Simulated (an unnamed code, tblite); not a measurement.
**The cluster B4F−: spin states and exact exchange**

Is the singlet the ground state of the cluster B4F−? Other spin states are computed and compared level by level.

Method: as each input shows; program: unnamed code, Gaussian basis.

The runs, in order: triplet, relaxed (GFN1-xTB, GFN2-xTB, PBE0-D4/def2-TZVPD, PBE-D4/def2-TZVPD, r2SCAN-D4/def2-TZVPD, B97M-V/def2-TZVPD, HSE06-D4/def2-TZVPD, r2SCAN0-D4/def2-TZVPD, BLYP-D4/def2-TZVPD, B2PLYP/def2-TZVPD, PBE+5HF/def2-TZVPD, PBE+10HF/def2-TZVPD, PBE+15HF/def2-TZVPD, PBE+35HF/def2-TZVPD, PBE+50HF/def2-TZVPD, HF/6-31G, B3LYP-D4/6-31G, MP2/def2-TZVPD, RPA/def2-TZVPD); quintet, relaxed (GFN1-xTB, GFN2-xTB, PBE0-D4/def2-TZVPD, PBE-D4/def2-TZVPD, r2SCAN-D4/def2-TZVPD, B97M-V/def2-TZVPD, HSE06-D4/def2-TZVPD, r2SCAN0-D4/def2-TZVPD, BLYP-D4/def2-TZVPD, B2PLYP/def2-TZVPD, PBE+5HF/def2-TZVPD, PBE+10HF/def2-TZVPD, PBE+15HF/def2-TZVPD, PBE+35HF/def2-TZVPD, PBE+50HF/def2-TZVPD, HF/6-31G, B3LYP-D4/6-31G, CCSD(T)/def2-TZVPPD, MP2/def2-TZVPD, RPA/def2-TZVPD); broken-symmetry singlet, at the geometry of the singlet (PBE0-D4/def2-TZVPD, PBE-D4/def2-TZVPD, r2SCAN-D4/def2-TZVPD); the singlet's energies come from earlier runs.

2 further runs of the same task are left out: 2 that didn't finish. Runs told in other sessions of the task aren't counted.

### Step 1. The structure

The geometry is that of the singlet, from an earlier relaxation (PBE-D4/def2-SVPD). At that level it is the lowest of the isomers that a small search found.

5 atoms, charge -1, spin multiplicity 1.

Atoms are counted from 1 here; the program's logs count them from 0.

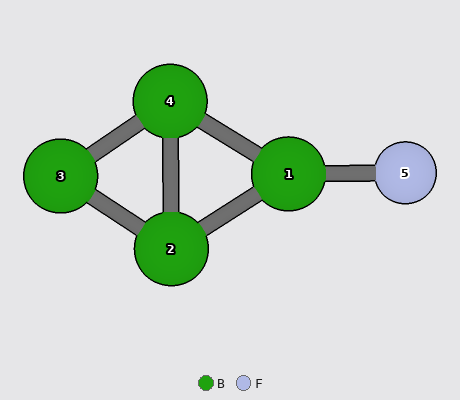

The geometry (boron green, fluorine light blue); atoms are numbered from 1 in the order of the file.

The ion is computed in the gas phase, without counter-ions or solvent.

### Step 2. Relaxing the triplet

The input, in.yaml:

```yaml
crystal:
  periodic: [false, false, false]
  atoms:
    - {symbol: B, position_ang: [0.730152, -0.186535, -0.301663]}
    - {symbol: B, position_ang: [-0.880546, -0.386433, -0.365417]}
    - {symbol: B, position_ang: [-1.670577, 0.426634, 0.690317]}
    - {symbol: B, position_ang: [-0.140308, 0.647348, 0.787064]}
    - {symbol: F, position_ang: [1.961277, -0.501024, -0.810302]}
basis:
  gaussian: {orbitals: def2-SVPD}
total_charge: -1
magnetization: {spin_polarized: true, initial_magnetization: 2}
hamiltonian: {xc: pbe, dispersion: d4}
scf: {omitted_lower_state_checks: [starts]}
output: {orbitals: {seedname: orbitals}}
relax: {f_tol: 0.02, max_steps: 100}
```

Run with:

```sh
$ dft run in.yaml --threads 4 --pin off --events-out ev --progress --plain --max-ram 3916MiB
```

Output (excerpt; [...] marks lines left out):

```text
Functional definition: PBE
  name "PBE"
  cite "Perdew, Burke & Ernzerhof, Phys. Rev. Lett. 77, 3865 (1996) doi:10.1103/PhysRevLett.77.3865"
  parent pbe
[...]
821 factors; their error is unknown
[...]
mean field -5408.37554748 eV, -198.7541354413 hartree, gradient 1.9e-5 eV, S^2 2.013056; 0 other end points of the search recorded, 0 dependent functions left out
[...]
reference -5408.37559296 eV, -198.7541371128 hartree; 16, 14 occupied and 87, 89 virtual orbitals, 821 factors
relax step   1: F+E_penalty+E_count = -5408.49369295 eV  Δ(F+E_penalty+E_count) = +0.000e0 eV  max|allowed force component| = 2.731e0 eV/Å  Δτ_max = 0.0000 Å  (40 SCF iters, accepted)
[...]
reference -5408.54406592 eV, -198.7603283799 hartree; 16, 14 occupied and 87, 89 virtual orbitals, 821 factors
Total energy: -5408.66207407 eV, -198.7646650993 hartree
Atom 0 at     0.726159    -0.185522    -0.300006 Å, force     0.014991    -0.003539    -0.006443 eV/Å
Atom 1 at    -0.874923    -0.417148    -0.402539 Å, force    -0.010082    -0.002766    -0.001923 eV/Å
Atom 2 at    -1.709162     0.436570     0.706189 Å, force     0.004441    -0.001051    -0.001910 eV/Å
Atom 3 at    -0.099307     0.666041     0.805023 Å, force    -0.003778     0.006034     0.007887 eV/Å
Atom 4 at     1.957232    -0.499950    -0.808668 Å, force    -0.005573     0.001322     0.002390 eV/Å
Dipole moment:     0.750261    -0.191652    -0.309979 e Å
Checks for a lower state left out: starts
```

Wall time 7 s (4 threads of Arm Neoverse V1, shared host).

Relaxation path: (the energy doesn't fall at every step)

| step | energy from step 1 (eV) | largest force component (eV/Å) |
| --- | --- | --- |
| 1 | 0.0000 | 2.7313 |
| 2 | -0.1323 | 1.0051 |
| 3 | 0.2668 | 2.0159 |
| 4 | -0.1678 | 0.1084 |
| 5 | -0.1683 | 0.0150 |

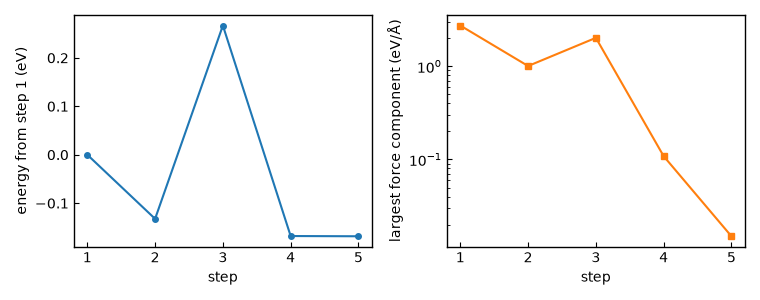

Energy and largest force along the relaxation.

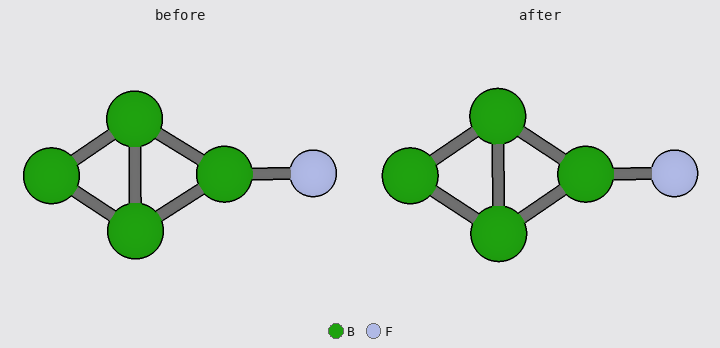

Before and after, at one scale.

Distances of close pairs at the start and the end, largest changes first:

| bond | before (Å) | after (Å) | change (Å) |
| --- | --- | --- | --- |
| B2–B4 | 1.716 | 1.798 | +0.082 |
| B2–B3 | 1.549 | 1.629 | +0.080 |
| B3–B4 | 1.549 | 1.629 | +0.080 |
| B1–B4 | 1.624 | 1.621 | -0.003 |
| B1–B2 | 1.624 | 1.621 | -0.003 |
| B1–F5 | 1.369 | 1.369 | -0.000 |

### Step 3. Triplet, first pass, PBE0-D4/def2-SVP

start.molden holds the orbitals of an earlier run on this state, given as this run's starting guess.

The input, in.yaml:

```yaml
crystal:
  periodic: [false, false, false]
  atoms:
    - {symbol: B, position_ang: [0.726159, -0.185522, -0.300006]}
    - {symbol: B, position_ang: [-0.874923, -0.417148, -0.402539]}
    - {symbol: B, position_ang: [-1.709162, 0.436570, 0.706189]}
    - {symbol: B, position_ang: [-0.099307, 0.666041, 0.805023]}
    - {symbol: F, position_ang: [1.957232, -0.499950, -0.808668]}
basis:
  gaussian: {orbitals: def2-SVP, initial_orbitals: start.molden}
total_charge: -1
magnetization: {spin_polarized: true, initial_magnetization: 2}
hamiltonian: {xc: pbe0, dispersion: d4}
output: {orbitals: {seedname: orbitals}}
```

The command is unchanged.

Output (excerpt; [...] marks lines left out):

```text
Functional definition: PBE0
  name "PBE0"
  cite "Adamo & Barone, J. Chem. Phys. 110, 6158 (1999) doi:10.1063/1.478522"
  cite "Perdew, Burke & Ernzerhof, Phys. Rev. Lett. 77, 3865 (1996) doi:10.1103/PhysRevLett.77.3865"
  parent pbe
[...]
702 factors; integrals over basis functions are off by at most 9.1e-4 eV
[...]
mean field -5408.56637085 eV, -198.7611480706 hartree, gradient 2.5e-5 eV, S^2 2.022954; 3 other end points of the search recorded, 0 dependent functions left out
reference -5408.56639399 eV, -198.7611489212 hartree; 16, 14 occupied and 54, 56 virtual orbitals, 702 factors
Total energy: -5408.66460731 eV, -198.7647581940 hartree
```

Run time: 1.2 s. Hardware: 4 threads of Arm Neoverse V1, shared host.

Report: HOMO -0.14 eV, LUMO 2.12 eV (over both spins); ⟨S²⟩ 2.023 (pure: 2.00).

### Step 4. Triplet, GFN1-xTB

Tight binding, by tblite at 300 K electronic temperature and without a spin-polarisation term:

```python
tblite.interface.Calculator('GFN1-xTB', numbers, positions, charge=-1, uhf=2).singlepoint()
```

Energy -294.9811 eV.

### Step 5. Triplet, GFN2-xTB

Tight binding, by tblite at 300 K electronic temperature and without a spin-polarisation term:

```python
tblite.interface.Calculator('GFN2-xTB', numbers, positions, charge=-1, uhf=2).singlepoint()
```

Energy -259.3803 eV.

### Step 6. Triplet, PBE0-D4/def2-TZVPD

in.yaml, as its differences from that of step 3:

```diff
@@ -9,3 +9,3 @@
 basis:
-  gaussian: {orbitals: def2-SVP, initial_orbitals: start.molden}
+  gaussian: {orbitals: def2-TZVPD, initial_orbitals: start.molden}
 total_charge: -1
@@ -13,2 +13,3 @@
 hamiltonian: {xc: pbe0, dispersion: d4}
+scf: {omitted_lower_state_checks: [starts]}
 output: {orbitals: {seedname: orbitals}}
```

Launched as before.

Output (excerpt; [...] marks lines left out):

```text
Functional definition: PBE0
  name "PBE0"
  cite "Adamo & Barone, J. Chem. Phys. 110, 6158 (1999) doi:10.1063/1.478522"
  cite "Perdew, Burke & Ernzerhof, Phys. Rev. Lett. 77, 3865 (1996) doi:10.1103/PhysRevLett.77.3865"
  parent pbe
[...]
857 factors; their error is unknown
[...]
mean field -5414.78100776 eV, -198.9895317649 hartree, gradient 1.3e-5 eV, S^2 2.022967; 0 other end points of the search recorded, 0 dependent functions left out
reference -5414.78104841 eV, -198.9895332585 hartree; 16, 14 occupied and 172, 174 virtual orbitals, 857 factors
Total energy: -5414.87926172 eV, -198.9931425314 hartree
Checks for a lower state left out: starts
```

It took 3.3 s on 4 threads of Arm Neoverse V1, shared host.

Report: HOMO -0.43 eV, LUMO 1.70 eV (over both spins); ⟨S²⟩ 2.023 (pure: 2.00).

### Step 7. Triplet, PBE-D4/def2-TZVPD

in.yaml, as its differences from that of step 6:

```diff
@@ -12,3 +12,3 @@
 magnetization: {spin_polarized: true, initial_magnetization: 2}
-hamiltonian: {xc: pbe0, dispersion: d4}
+hamiltonian: {xc: pbe, dispersion: d4}
 scf: {omitted_lower_state_checks: [starts]}
```

The command is unchanged.

Output (excerpt; [...] marks lines left out):

```text
Functional definition: PBE
  name "PBE"
  cite "Perdew, Burke & Ernzerhof, Phys. Rev. Lett. 77, 3865 (1996) doi:10.1103/PhysRevLett.77.3865"
  parent pbe
[...]
857 factors; their error is unknown
[...]
mean field -5414.41656469 eV, -198.9761387289 hartree, gradient 9.9e-6 eV, S^2 2.014280; 0 other end points of the search recorded, 0 dependent functions left out
reference -5414.41661729 eV, -198.9761406622 hartree; 16, 14 occupied and 172, 174 virtual orbitals, 857 factors
Total energy: -5414.53462544 eV, -198.9804773815 hartree
Checks for a lower state left out: starts
```

It took 2.8 s on 4 threads of Arm Neoverse V1, shared host.

HOMO 0.55 eV, LUMO 0.81 eV (over both spins); ⟨S²⟩ 2.014 (pure: 2.00). Doubts: highest occupied level lies above zero.

### Step 8. Triplet, r2SCAN-D4/def2-TZVPD

in.yaml, as its differences from that of step 7:

```diff
@@ -12,3 +12,3 @@
 magnetization: {spin_polarized: true, initial_magnetization: 2}
-hamiltonian: {xc: pbe, dispersion: d4}
+hamiltonian: {xc: r2scan, dispersion: d4}
 scf: {omitted_lower_state_checks: [starts]}
```

Launched as before.

Output (excerpt; [...] marks lines left out):

```text
Functional definition: r2SCAN
  name "r2SCAN"
  cite "Furness, Kaplan, Ning, Perdew & Sun, J. Phys. Chem. Lett. 11, 8208 (2020) doi:10.1021/acs.jpclett.0c02405"
  cite "Furness, Kaplan, Ning, Perdew & Sun, J. Phys. Chem. Lett. 11, 9248 (2020) doi:10.1021/acs.jpclett.0c03077"
  parent r2scan
[...]
857 factors; their error is unknown
[...]
mean field -5418.51744908 eV, -199.1268434507 hartree, gradient 2.8e-5 eV, S^2 2.028144; 0 other end points of the search recorded, 0 dependent functions left out
reference -5418.51747810 eV, -199.1268445171 hartree; 16, 14 occupied and 172, 174 virtual orbitals, 857 factors
Total energy: -5418.54310481 eV, -199.1277862813 hartree
Checks for a lower state left out: starts
```

Run time: 4.5 s. Hardware: 4 threads of Arm Neoverse V1, shared host.

From the report: HOMO 0.26 eV, LUMO 1.25 eV (over both spins); ⟨S²⟩ 2.028 (pure: 2.00). Doubts: highest occupied level lies above zero.

### Step 9. Triplet, B97M-V/def2-TZVPD

in.yaml, as its differences from that of step 8:

```diff
@@ -12,3 +12,3 @@
 magnetization: {spin_polarized: true, initial_magnetization: 2}
-hamiltonian: {xc: r2scan, dispersion: d4}
+hamiltonian: {xc: {name: B97M-V}}
 scf: {omitted_lower_state_checks: [starts]}
```

Launched as before.

Output (excerpt; [...] marks lines left out):

```text
Functional definition: B97M-V
  name "B97M-V"
  cite "Mardirossian & Head-Gordon, J. Chem. Phys. 142, 074111 (2015) doi:10.1063/1.4907719"
  cite "Becke, J. Chem. Phys. 107, 8554 (1997) doi:10.1063/1.475007"
  cite "Vydrov & Van Voorhis, J. Chem. Phys. 133, 244103 (2010) doi:10.1063/1.3521275"
  # Of w^i u^j: cxij and so on, Table III.
[...]
  gx(w, u) = cx00 + cx01*u + cx02*u^2 + (cx10 + cx11*u)*w
[...]
      + integral(e_c_pw_mod_opposite_spin*gos(b97_w_opposite, b97_u_opposite)) + vv10(b, c)
[...]
857 factors; their error is unknown
[...]
mean field -5421.71177131 eV, -199.2442326275 hartree, gradient 1.6e-5 eV, S^2 2.018597; 0 other end points of the search recorded, 0 dependent functions left out
reference -5421.71184936 eV, -199.2442354957 hartree; 16, 14 occupied and 172, 174 virtual orbitals, 857 factors
Total energy: -5421.71184936 eV, -199.2442354957 hartree
Checks for a lower state left out: starts
```

It took 8.5 s on 4 threads of Arm Neoverse V1, shared host.

HOMO 0.50 eV, LUMO 0.77 eV (over both spins); ⟨S²⟩ 2.019 (pure: 2.00). Doubts: highest occupied level lies above zero.

### Step 10. Triplet, HSE06-D4/def2-TZVPD

in.yaml, as its differences from that of step 9:

```diff
@@ -12,3 +12,3 @@
 magnetization: {spin_polarized: true, initial_magnetization: 2}
-hamiltonian: {xc: {name: B97M-V}}
+hamiltonian: {xc: hse06, dispersion: d4}
 scf: {omitted_lower_state_checks: [starts]}
```

Launched as before.

Output (excerpt; [...] marks lines left out):

```text
Functional definition: HSE06
  name "HSE06"
  cite "Heyd, Scuseria & Ernzerhof, J. Chem. Phys. 118, 8207 (2003) doi:10.1063/1.1564060"
  cite "Krukau, Vydrov, Izmaylov & Scuseria, J. Chem. Phys. 125, 224106 (2006) doi:10.1063/1.2404663"
  cite "Heyd & Scuseria, J. Chem. Phys. 120, 7274 (2004) doi:10.1063/1.1668634"
  cite "Ernzerhof & Perdew, J. Chem. Phys. 109, 3313 (1998) doi:10.1063/1.476928"
[...]
857 factors; their error is unknown
95 factors; integrals over basis functions are off by at most 2.0e-6 eV
[...]
mean field -5414.48359979 eV, -198.9786022235 hartree, gradient 1.3e-5 eV, S^2 2.022431; 0 other end points of the search recorded, 0 dependent functions left out
reference -5414.48365391 eV, -198.9786042122 hartree; 16, 14 occupied and 172, 174 virtual orbitals, 857 factors
Total energy: -5414.57537369 eV, -198.9819748523 hartree
Checks for a lower state left out: starts
```

It took 3.2 s on 4 threads of Arm Neoverse V1, shared host.

HOMO -0.04 eV, LUMO 1.34 eV (over both spins); ⟨S²⟩ 2.022 (pure: 2.00).

### Step 11. Triplet, r2SCAN0-D4/def2-TZVPD

in.yaml, as its differences from that of step 10:

```diff
@@ -12,3 +12,3 @@
 magnetization: {spin_polarized: true, initial_magnetization: 2}
-hamiltonian: {xc: hse06, dispersion: d4}
+hamiltonian: {xc: {name: r2SCAN0}, dispersion: d4}
 scf: {omitted_lower_state_checks: [starts]}
```

Launched as before.

Output (excerpt; [...] marks lines left out):

```text
Functional definition: r2SCAN0
  name "r2SCAN0"
  cite "Bursch, Neugebauer, Ehlert & Grimme, J. Chem. Phys. 156, 134105 (2022) doi:10.1063/5.0086040"
  cite "Furness, Kaplan, Ning, Perdew & Sun, J. Phys. Chem. Lett. 11, 8208 (2020) doi:10.1021/acs.jpclett.0c02405"
  cite "Furness, Kaplan, Ning, Perdew & Sun, J. Phys. Chem. Lett. 11, 9248 (2020) doi:10.1021/acs.jpclett.0c03077"
  parent r2scan
[...]
857 factors; their error is unknown
[...]
mean field -5417.89657533 eV, -199.1040267612 hartree, gradient 2.2e-5 eV, S^2 2.034157; 0 other end points of the search recorded, 0 dependent functions left out
reference -5417.89659726 eV, -199.1040275669 hartree; 16, 14 occupied and 172, 174 virtual orbitals, 857 factors
Total energy: -5417.92757363 eV, -199.1051659276 hartree
Checks for a lower state left out: starts
```

Run time: 5.5 s. Hardware: 4 threads of Arm Neoverse V1, shared host.

HOMO -0.66 eV, LUMO 1.96 eV (over both spins); ⟨S²⟩ 2.034 (pure: 2.00).

### Step 12. Triplet, BLYP-D4/def2-TZVPD

in.yaml, as its differences from that of step 11:

```diff
@@ -12,3 +12,3 @@
 magnetization: {spin_polarized: true, initial_magnetization: 2}
-hamiltonian: {xc: {name: r2SCAN0}, dispersion: d4}
+hamiltonian: {xc: {name: BLYP}, dispersion: d4}
 scf: {omitted_lower_state_checks: [starts]}
```

The command is unchanged.

Output (excerpt; [...] marks lines left out):

```text
Functional definition: BLYP
  name "BLYP"
  cite "Becke, Phys. Rev. A 38, 3098 (1988) doi:10.1103/PhysRevA.38.3098"
  cite "Lee, Yang & Parr, Phys. Rev. B 37, 785 (1988) doi:10.1103/PhysRevB.37.785"
[...]
857 factors; their error is unknown
[...]
mean field -5419.74135217 eV, -199.1718210597 hartree, gradient 2.2e-5 eV, S^2 2.009986; 0 other end points of the search recorded, 0 dependent functions left out
reference -5419.74165609 eV, -199.1718322284 hartree; 16, 14 occupied and 172, 174 virtual orbitals, 857 factors
Total energy: -5420.00782798 eV, -199.1816138650 hartree
Checks for a lower state left out: starts
```

Run time: 2.7 s. Hardware: 4 threads of Arm Neoverse V1, shared host.

Report: HOMO 0.77 eV, LUMO 0.81 eV (over both spins); ⟨S²⟩ 2.010 (pure: 2.00). Doubts: highest occupied level lies above zero.

### Step 13. Triplet, B2PLYP/def2-TZVPD

in.yaml, as its differences from that of step 12:

```diff
@@ -12,4 +12,3 @@
 magnetization: {spin_polarized: true, initial_magnetization: 2}
-hamiltonian: {xc: {name: BLYP}, dispersion: d4}
+hamiltonian: {xc: {name: B2PLYP}}
 scf: {omitted_lower_state_checks: [starts]}
-output: {orbitals: {seedname: orbitals}}
```

The command is unchanged.

Output (excerpt; [...] marks lines left out):

```text
Functional definition: B2PLYP
  name "B2PLYP"
  cite "Grimme, J. Chem. Phys. 124, 034108 (2006) doi:10.1063/1.2148954"
  cite "Becke, Phys. Rev. A 38, 3098 (1988) doi:10.1103/PhysRevA.38.3098"
  cite "Lee, Yang & Parr, Phys. Rev. B 37, 785 (1988) doi:10.1103/PhysRevB.37.785"
[...]
1169 factors; integrals over basis functions are off by at most 8.8e-4 eV
[...]
mean field -5411.33076941 eV, -198.8627378441 hartree, gradient 2.0e-6 eV, S^2 2.032008; 0 other end points of the search recorded, 0 dependent functions left out
5 core orbitals not correlated: weight in the atoms' cores, before any rotation towards them, 1.000 or more for the frozen orbitals, at most 0.000 for the correlated occupied ones
reference -5411.33091711 eV, -198.8627432719 hartree; 11, 9 occupied and 172, 174 virtual orbitals, 1169 factors
second order -20.37589771 eV of doubles, -0.00000000 eV of singles
Total energy: -5416.83240949 eV, -199.0649193879 hartree
Checks for a lower state left out: starts
```

It took 4.2 s on 4 threads of Arm Neoverse V1, shared host.

From the report: ⟨S²⟩ 2.032 (pure: 2.00).

[end of part 1 of 4]
